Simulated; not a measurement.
# Which transitions make the dielectric constant of KBr?

KBr in the cubic space group Fm3̄m; a = 6.600 Å. The program computed the response with PBE, from independent transitions between the bands, on a mesh of 6 × 6 × 6 k-points, with Gaussian lines of 0.47 eV full width.

All transitions between bands add to the electrons' share of the dielectric constant, ε∞, each weighted by the inverse of its energy.

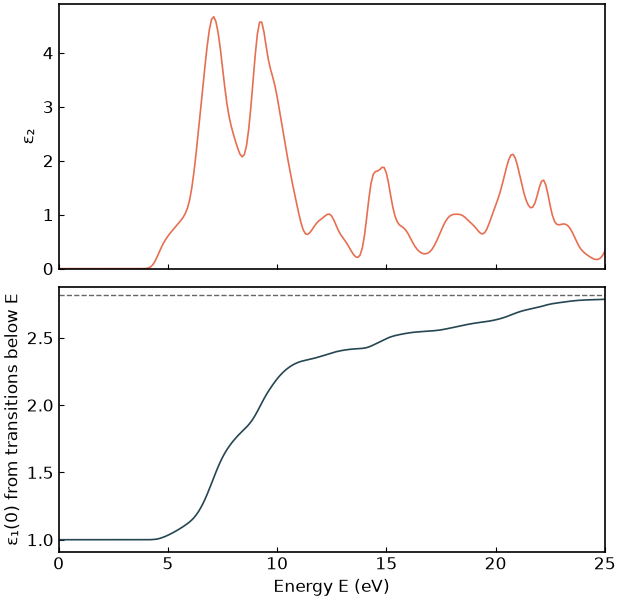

The lower curve adds up the transitions by ε₁(0) = 1 + (2/π) ∫ ε₂(E)/E dE, from zero to the energy on the axis. The dashed line marks where the run's own curve of ε₁ starts, 2.82. Half of what exceeds 1 is reached at 8.9 eV; transitions above 12 eV add 0.46. The integral ends at 2.79, so a small part comes from transitions beyond the plot. Weighted with E instead of 1/E, the same integral counts electrons: up to 25 eV it comes to 12.0 electrons for each KBr.

Local fields, left out here, as a rule lower ε∞. No excitons are included, and in a crystal with so wide a gap they dominate the measured onset. PBE as a rule gives too small a gap, and with it too large a dielectric constant.

The run (SCF and optical response, PBE, KBr, 2 atoms, k-mesh 6×6×6, cutoff 420 eV, dense mesh 6×6×6) took 1.2 s on 16 threads of Arm Neoverse V2, shared host.
